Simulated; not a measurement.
# Zone-centre vibrations of KZnF₃

KZnF₃ (space group Pm3̄m, No. 221), a = 4.096 Å. The modes were computed with PBE+D3(BJ) by linear response, at the computed lattice constants. Each line is drawn with a width of 12 cm⁻¹, chosen for the plot; the lines are those of transverse modes, and the longitudinal ones of polar modes lie higher.

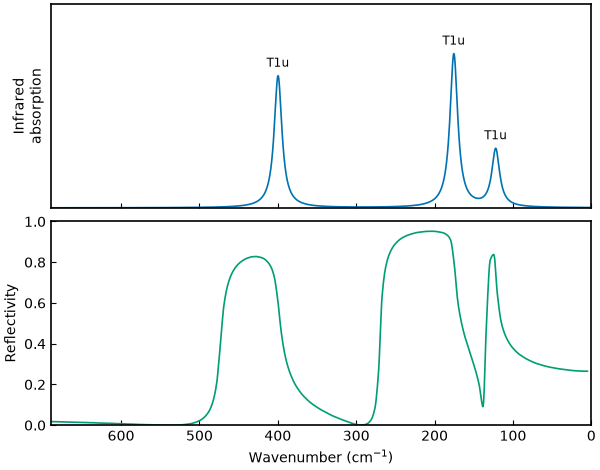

Of the 15 modes at the zone centre three are acoustic. The other 12 lie at four frequencies. In the infrared spectrum the T1u mode at 175.4 cm⁻¹ is the strongest. The vibrations raise the dielectric constant from 2.38 (electrons alone) to 9.74. More than 80 % of the light is reflected from about 125 to 130 cm⁻¹, from about 175 to 260 cm⁻¹ and from about 415 to 450 cm⁻¹: reststrahlen bands. The reflectivity treats each mode as an oscillator whose damping is assumed to be 2 % of its frequency.

Run time: 18 s on 4 threads of Intel Xeon Platinum 8488C (Sapphire Rapids), shared host (DFPT phonons, PBE+D3(BJ), KZnF3, 5 atoms, k-mesh 6×6×6, cutoff 420 eV).
